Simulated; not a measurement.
# Al vacancy in Al₃GaN₄: how the atoms around it move

An Al vacancy in Al₃GaN₄, a crystal with space group Pm: charge state −2, in a supercell of 95 atoms whose total spin moment was set to 1 μB. The atoms were relaxed with PBEsol.

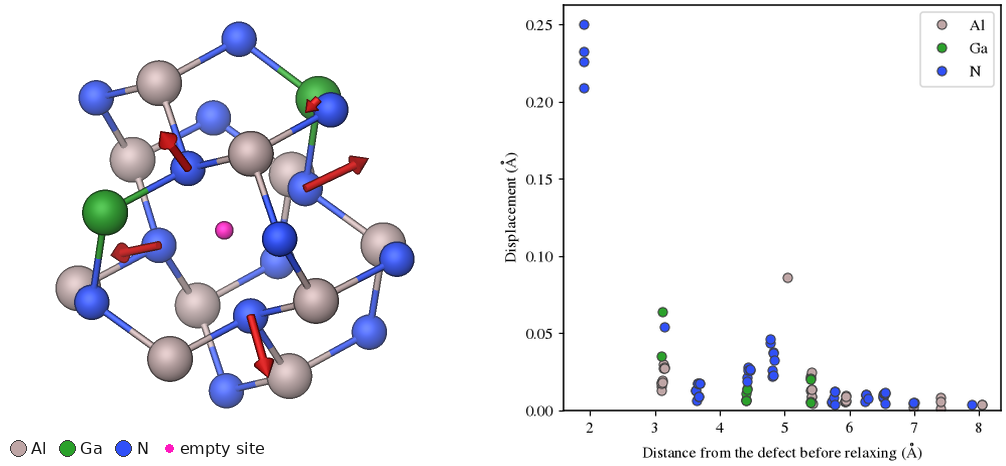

Left: the surroundings of the defect before relaxing, with arrows 6 times as long as the displacements. Right: how far each atom moves.

The nearest neighbours of the empty site are four N. Their distance from it grows from 1.90 to 2.13 Å on average. The largest displacement is 0.25 Å; beyond 4.7 Å, half the shortest distance between a defect and its periodic image, no atom moves by more than 0.09 Å.

Cost of the run (relaxation of atoms, PBEsol, spin-polarised, Al35Ga12N48, 95 atoms, charge -2, k-mesh 1×1×1, cutoff 420 eV): 3.2 min of wall time on 8 threads of Arm Neoverse V2, shared host.
